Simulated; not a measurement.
# Electron bands of InSe

Two layers of InSe, with a = 4.019 Å in the plane. The bands below were taken from an r²SCAN calculation with spin–orbit coupling by the program (a plane-wave cutoff of 500 eV and 12 × 12 × 1 k-points). Dots are the computed points. Zero is the top of the valence band.

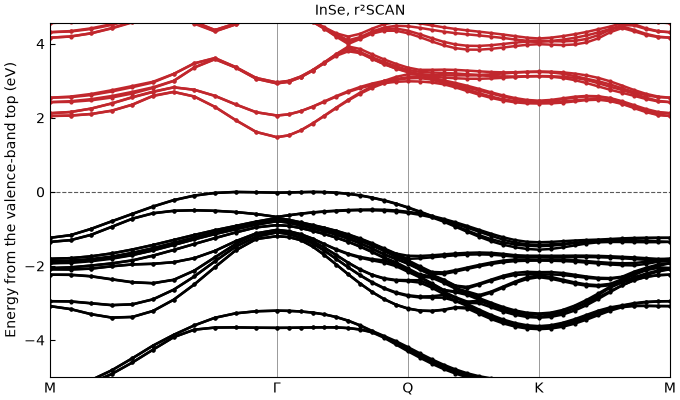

**Where on the path does the valence band peak?** Between Γ and Q (about 27 % of the way from Γ). Another maximum, between Γ and M (about 18 % of the way from Γ), lies only 1 meV lower.

**Where does the lowest empty state lie?** At Γ.

**Is the gap on this path direct, and how large is it?** Indirect, 1.48 eV; the smallest vertical gap is 1.50 eV.

Run time: 16 min on 4 threads of Arm Neoverse V1, shared host (SCF, fields at the nuclei and bands, r2SCAN+D3(BJ), spin-orbit, InSe, 8 atoms, k-mesh 12×12×1, cutoff 500 eV).
